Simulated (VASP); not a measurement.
# FeI2: gap on the k-mesh against volume scale, fitted and tested on a withheld row

The database entry behind the starting cell has ideal inner coordinates that were not refined, so it need not match the best structure at ambient conditions.

System: FeI2, 2 Fe and 4 I in the cell, space group C2/m. From the study “FeI2: structure and properties in VASP”.

Method: r2SCAN, spin-polarised from an antiferromagnetic start; plane waves and PAW (Fe, I) (VASP 6.6.1). Settings shared by all rows: PAW datasets (Fe, I), PAW release PBE 64, 6×6×3 k-mesh, ENCUT 400 eV, ISMEAR 0, SIGMA 0.05 eV, starting moments 3.488 -3.488 0.012 -0.012 0.012 -0.012 μB. Spin-orbit coupling is left out, and with elements this heavy it would split and shift bands near the edges, and it can change the kind of a small gap. Only a few collinear orders were tried, on the cell as listed. The bonds form layers, and without a dispersion term the spacing between them, and what depends on it, is unreliable. No search among competing phases was made, and a listed structure need not be the one stable at ambient conditions. All values are for a static lattice at zero temperature.

Results; the value marked ? is withheld:

| volume scale | gap on the k-mesh (eV) |
| --- | --- |
| 0.94 | 0.9025 |
| 0.96 | 0.9243 |
| 0.98 | ? |
| 1 | 0.9660 |
| 1.02 | 0.9858 |
| 1.04 | 1.0052 |
| 1.06 | 1.0225 |

**Question.** What gap on the k-mesh should the row at volume scale = 0.98 hold? Fit a suitable law to the other rows.

**Law.** While the same band edges bound the gap, it moves smoothly with the deformation; a parabola in u = ln(V/1) holds the slope and its change. In symbols, E_g = c0 + c1 u + c2 u², with gap on the k-mesh in eV.

**Fit.** Least squares on 6 rows gives c0 = 0.966173, c1 = 1.00098 and c2 = -0.493973.

| volume scale | u | computed | fit | computed − fit |
| --- | --- | --- | --- | --- |
| 0.94 | -0.061875 | 0.9025 | 0.90235 | 0.00015 |
| 0.96 | -0.040822 | 0.9243 | 0.92449 | -0.00019 |
| 1 | 0 | 0.9660 | 0.96617 | -0.00017 |
| 1.02 | 0.019803 | 0.9858 | 0.98580 | 0.00000 |
| 1.04 | 0.039221 | 1.0052 | 1.00467 | 0.00053 |
| 1.06 | 0.058269 | 1.0225 | 1.02282 | -0.00032 |

The slope at u = 0 is 1 eV per unit of ln V, the volume deformation potential of the gap.

**Prediction.** At volume scale = 0.98, u = -0.020203, so the law predicts 0.94575 eV. The computed value is 0.9454 eV, 0.00035 below the prediction (under 0.1 % of it). The row lies between fitted rows, so this is an interpolation. The miss is about equal to the rms residual of the fit, 0.00028.

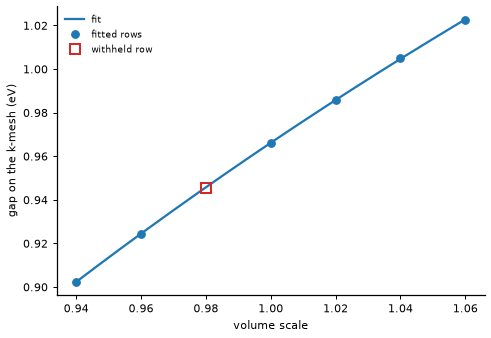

The rows, the fitted law and the withheld row.

Wall times in the study that this comes from, which may hold more runs than are used here (VASP, SCF, r2SCAN, spin-polarised, FeI2, 6 atoms, k-mesh 6×6×3, cutoff 400 eV): 7 runs, 5.2 to 6.1 min each, on 8 MPI ranks of AMD EPYC 7R43 (Zen 3), shared host.

[Hosts, paths, dates, database ids (printed as entryN), source tags and the programs' standing remarks are cut or masked in the printed files.]

[A measured line is paired with the nearest computed mode of its activity, which favours agreement.]

[In band tables of VASP the shares of atoms and orbitals are scaled to a sum of 1 inside the atoms' spheres.]
